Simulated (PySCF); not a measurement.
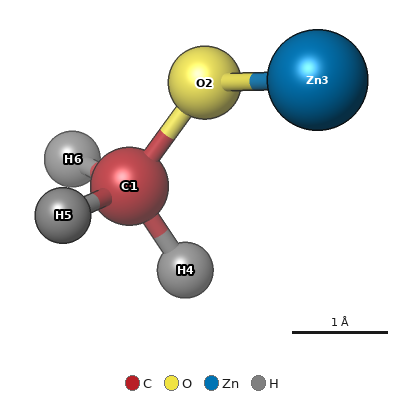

The structure (ball-and-stick view, seen at a tilt; atoms are numbered from 1 in the order of the input). Sticks mark near contacts. Bond lengths as drawn: C–H 1.10 Å, C–O 1.40 Å and O–Zn 1.83 Å.

## Run report: CH$_{3}$OZn, excited-state calculation

The run: excited-state calculation of CH$_{3}$OZn, multiplicity 2. Method and program: TDA (PBE0)/ANO-RCC-VDZP, UKS, sfX2C (PySCF 2.14.0).

The geometry comes from this level: PBE0-D4/def2-TZVP.

### Log
```
PySCF version 2.14.0

[INPUT] num. atoms = 6
[INPUT] num. electrons = 47
[INPUT] charge = 0
[INPUT] spin (= nelec alpha-beta = 2S) = 1
[INPUT] symmetry False subgroup None
[INPUT] Mole.unit = angstrom
[INPUT] Symbol           X                Y                Z      unit          X                Y                Z       unit  Magmom
[INPUT]  1 C      0.394500000000  -0.135200000000   0.283000000000 AA    0.745496956141  -0.255490972041   0.534792493252 Bohr   0.0
[INPUT]  2 O     -0.790500000000   0.565500000000   0.043700000000 AA   -1.493828501469   1.068640123442   0.082581031643 Bohr   0.0
[INPUT]  3 Zn    -1.774400000000   0.487500000000  -1.495600000000 AA   -3.353130035428   0.921241485725  -2.826274391900 Bohr   0.0
[INPUT]  4 H      0.266400000000  -1.226200000000   0.243300000000 AA    0.503423039584  -2.317182173942   0.459770366107 Bohr   0.0
[INPUT]  5 H      1.201600000000   0.132000000000  -0.413700000000 AA    2.270694911277   0.249443848443  -0.781779697733 Bohr   0.0
[INPUT]  6 H      0.744500000000   0.112300000000   1.293100000000 AA    1.406901099739   0.212216243789   2.443604851675 Bohr   0.0

nuclear repulsion = 150.664763791778
number of shells = 16
number of NR pGTOs = 340
number of NR cGTOs = 77
basis = ano-rcc-vdzp
ecp = {}

******** <class 'pyscf.x2c.sfx2c1e.sfX2C1eUKS'> ********
method = sfX2C1eUKS
initial guess = minao
damping factor = 0
level_shift factor = 0
DIIS = <class 'pyscf.scf.diis.CDIIS'>
diis_start_cycle = 1
diis_space = 8
diis_damp = 0
SCF conv_tol = 1e-10
SCF conv_tol_grad = None
SCF max_cycles = 50
direct_scf = True
direct_scf_tol = 1e-13
number electrons alpha = 24  beta = 23
XC library pyscf.dft.libxc version 7.0.0
    S. Lehtola, C. Steigemann, M. J.T. Oliveira, and M. A.L. Marques.,  SoftwareX 7, 1–5 (2018)
XC functionals = pbe0
radial grids:
    Treutler-Ahlrichs [JCP 102, 346 (1995); DOI:10.1063/1.469408] (M4) radial grids

becke partition: Becke, JCP 88, 2547 (1988); DOI:10.1063/1.454033
pruning grids: <function nwchem_prune>
grids dens level: 4
symmetrized grids: False
atomic radii adjust function: <function treutler_atomic_radii_adjust>
small_rho_cutoff = 0

******** <class 'pyscf.x2c.sfx2c1e.SpinFreeX2CHelper'> ********
approx = 1e
xuncontract = 1
Set gradient conv threshold to 1e-05
tot grids = 134376
init E= -1910.8917216012
  alpha nocc = 24  HOMO = -0.183342743895108  LUMO = -0.0127037548403059
  beta  nocc = 23  HOMO = -0.347352061659119  LUMO = -0.183342743895106

WARN: HOMO -0.183342743895108 >= LUMO -0.183342743895106

cycle= 1 E= -1910.58903561721  delta_E= 0.303  |g|=  0.6  |ddm|= 2.33
  alpha nocc = 24  HOMO = -0.0776308215443404  LUMO = 0.0123194592540488
  beta  nocc = 23  HOMO = -0.0635036748383477  LUMO = -0.0495351005000755
  HOMO = -0.0635036748383  LUMO = -0.0495351005001  gap/eV = 0.38010
cycle= 2 E= -1908.83581270184  delta_E= 1.75  |g|= 1.96  |ddm|= 2.37
  alpha nocc = 24  HOMO = -0.211807923446981  LUMO = 0.00692553815601471
  beta  nocc = 23  HOMO = -0.273024184554038  LUMO = -0.117065365597463
  HOMO = -0.211807923447  LUMO = -0.117065365597  gap/eV = 2.57808
cycle= 3 E= -1910.73345609695  delta_E= -1.9  |g|= 0.139  |ddm|= 2.08
  alpha nocc = 24  HOMO = -0.218518780065087  LUMO = 0.00526213144462151
  beta  nocc = 23  HOMO = -0.242166466634361  LUMO = -0.114458219527493
  HOMO = -0.218518780065  LUMO = -0.114458219527  gap/eV = 2.83163
cycle= 4 E= -1910.73498135106  delta_E= -0.00153  |g|= 0.145  |ddm|= 0.267
  alpha nocc = 24  HOMO = -0.226979085799866  LUMO = 0.00259892002633588
  beta  nocc = 23  HOMO = -0.255578466143604  LUMO = -0.117322888409472
  HOMO = -0.2269790858  LUMO = -0.117322888409  gap/eV = 2.98390
cycle= 5 E= -1910.73953994171  delta_E= -0.00456  |g|= 0.0183  |ddm|= 0.0759
  alpha nocc = 24  HOMO = -0.224852895220823  LUMO = 0.0036389235339831
  beta  nocc = 23  HOMO = -0.257900896415974  LUMO = -0.113192328817911
  HOMO = -0.224852895221  LUMO = -0.113192328818  gap/eV = 3.03844
cycle= 6 E= -1910.73967233516  delta_E= -0.000132  |g|= 0.00928  |ddm|= 0.023
  alpha nocc = 24  HOMO = -0.22493918401723  LUMO = 0.00361894644533756
  beta  nocc = 23  HOMO = -0.258991688046067  LUMO = -0.112634425950034
  HOMO = -0.224939184017  LUMO = -0.11263442595  gap/eV = 3.05597
cycle= 7 E= -1910.73971172148  delta_E= -3.94e-05  |g|= 0.00386  |ddm|= 0.011
  alpha nocc = 24  HOMO = -0.22518994660956  LUMO = 0.00346788473297899
  beta  nocc = 23  HOMO = -0.259870398142356  LUMO = -0.112503606261378
  HOMO = -0.22518994661  LUMO = -0.112503606261  gap/eV = 3.06635
cycle= 8 E= -1910.73972314171  delta_E= -1.14e-05  |g|= 0.000805  |ddm|= 0.00765
  alpha nocc = 24  HOMO = -0.225237892864214  LUMO = 0.0034549138246911
  beta  nocc = 23  HOMO = -0.259780991515139  LUMO = -0.112462179141963
  HOMO = -0.225237892864  LUMO = -0.112462179142  gap/eV = 3.06878
cycle= 9 E= -1910.73972423358  delta_E= -1.09e-06  |g|= 0.000309  |ddm|= 0.00327
  alpha nocc = 24  HOMO = -0.22522000534611  LUMO = 0.00345123046522477
  beta  nocc = 23  HOMO = -0.25978699909403  LUMO = -0.112434234711195
  HOMO = -0.225220005346  LUMO = -0.112434234711  gap/eV = 3.06906
cycle= 10 E= -1910.73972439997  delta_E= -1.66e-07  |g|= 0.000112  |ddm|= 0.00155
  alpha nocc = 24  HOMO = -0.225214536005911  LUMO = 0.00345209561025062
  beta  nocc = 23  HOMO = -0.259803998118041  LUMO = -0.112430693390817
  HOMO = -0.225214536006  LUMO = -0.112430693391  gap/eV = 3.06900
cycle= 11 E= -1910.739724411  delta_E= -1.1e-08  |g|= 2.44e-05  |ddm|= 0.000333
  alpha nocc = 24  HOMO = -0.225211316605286  LUMO = 0.00345117558740338
  beta  nocc = 23  HOMO = -0.259807753482382  LUMO = -0.112433549060411
  HOMO = -0.225211316605  LUMO = -0.11243354906  gap/eV = 3.06884
cycle= 12 E= -1910.73972441175  delta_E= -7.49e-10  |g|= 6.64e-06  |ddm|= 0.000101
  alpha nocc = 24  HOMO = -0.225210599492179  LUMO = 0.00345155974767675
  beta  nocc = 23  HOMO = -0.259806810304943  LUMO = -0.112433391556004
  HOMO = -0.225210599492  LUMO = -0.112433391556  gap/eV = 3.06882
cycle= 13 E= -1910.73972441177  delta_E= -2.09e-11  |g|= 2.12e-06  |ddm|= 9.88e-06
  alpha nocc = 24  HOMO = -0.225210605806414  LUMO = 0.0034515660653005
  beta  nocc = 23  HOMO = -0.259806815892978  LUMO = -0.112433376599695
  HOMO = -0.225210605806  LUMO = -0.1124333766  gap/eV = 3.06882
```

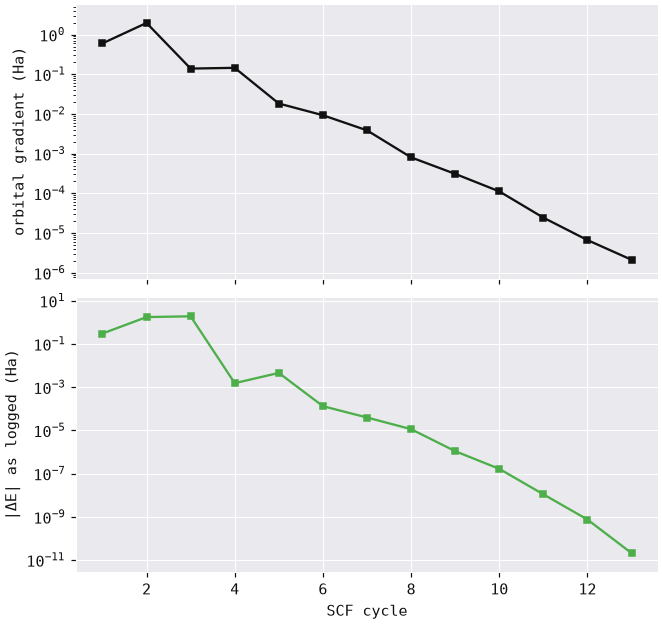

Convergence of the self-consistent field: orbital gradient and size of the energy change against the SCF cycle. The residual comes down, with one marked jump up, by a factor of about 3, at step 2.

```
Extra cycle  E= -1910.73972441178  delta_E= -2.73e-12  |g|= 2.4e-06  |ddm|= 3.16e-06
converged SCF energy = -1910.73972441178  <S^2> = 0.75395367  2S+1 = 2.0039498
total energy: -1910.73972441 hartree

******** <class 'pyscf.tdscf.uks.TDA'> for <class 'pyscf.x2c.sfx2c1e.sfX2C1eUKS'> ********
nstates = 3
deg_eia_thresh = 1.000e-03
wfnsym = None
conv_tol = 1e-05
eigh lindep = 1e-12
eigh level_shift = 0
eigh max_cycle = 100

Excitation energies (eV)
[2.19221668 2.99784551 4.12192054]

** Excitation energies and oscillator strengths **
      23b ->   24b      0.99107
      23a ->   26a      0.14592
      22b ->   24b      0.96559
      24a ->   25a     -0.97850
      22b ->   25b      0.13555

** Transition electric dipole moments (AU) **
state          X           Y           Z        Dip. S.      Osc.
  1         0.0668      0.0969     -0.0487      0.0162      0.0009
  2         0.5164      0.0203      0.7677      0.8564      0.0629
  3         0.7456     -0.7084     -0.3875      1.2080      0.1220

** Transition velocity dipole moments (imaginary part, AU) **
state          X           Y           Z        Dip. S.      Osc.
  1         0.0020      0.0029     -0.0013      0.0000      0.0001
  2         0.0214     -0.0214     -0.0136      0.0011      0.0067
  3         0.0303     -0.0301     -0.0186      0.0022      0.0095

** Transition magnetic dipole moments (imaginary part, AU) **
state          X           Y           Z
  1        -0.1090      0.0623     -0.0260
  2        -0.1141     -0.1644      0.0810
  3         0.3396      0.4905     -0.2423
state   eV      nm      f
  1    2.1922    565.6   0.00087
  2    2.9978    413.6   0.06290
  3    4.1219    300.8   0.12199
```

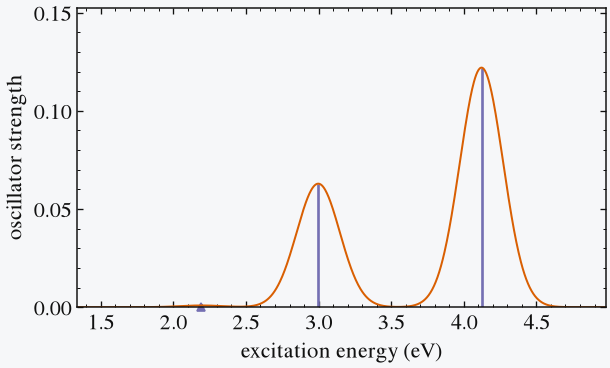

Computed excitations as sticks (degenerate states added up, dark ones marked on the axis), with a Gaussian envelope of 0.35 eV full width at half maximum, scaled to the tallest. Of the 3 states the lowest lies at 2.19 eV (f = 0.001); the strongest line is at 4.12 eV, or 301 nm (f = 0.122).

This output came from the following input.

### Input (calc.py)
```python
from pyscf import gto, dft, tdscf

mol = gto.M(
    atom='geometry.xyz',
    max_memory=1860,
    spin=1,
    verbose=4,
    basis='ano-rcc-vdzp',
)

mf = dft.UKS(mol, xc='pbe0')
mf = mf.x2c()
mf.conv_tol = 1e-10
mf.grids.level = 4
mf.kernel()
if not mf.converged:
    mf = mf.newton().run(mf.mo_coeff, mf.mo_occ)

energy = mf.e_tot
print(f'total energy: {energy:.8f} hartree')

td = tdscf.TDA(mf)
td.nstates = 3
td.kernel()
td.analyze()
roots = td.e * 27.211386
osc = td.oscillator_strength()
print('state   eV      nm      f')
for i, (w, f) in enumerate(zip(roots, osc), 1):
    print('%3d %9.4f %8.1f %9.5f' % (i, w, 1239.842 / w, f))
```

### File geometry.xyz
```
6
CH3OZn
C      0.394500    -0.135200     0.283000
O     -0.790500     0.565500     0.043700
Zn    -1.774400     0.487500    -1.495600
H      0.266400    -1.226200     0.243300
H      1.201600     0.132000    -0.413700
H      0.744500     0.112300     1.293100
```

Command:
```bash
OMP_NUM_THREADS=1 python calc.py
```

### Key numbers

| quantity | value |
| --- | --- |
| outcome | converged |
| total energy | −1910.739724 hartree |
| basis functions | 77 |
| ⟨S²⟩ | 0.754 |
| dipole moment | 1.61 D |
| lowest excitation | 2.19 eV |
| hardware | 1 thread of Arm Neoverse V1, 24 GiB of memory available, shared host |
| wall time | 2.5 min |
| peak memory | 0.53 GiB |

### Notes

Also noted for this run: the logged alpha LUMO, the gap or both are in doubt.
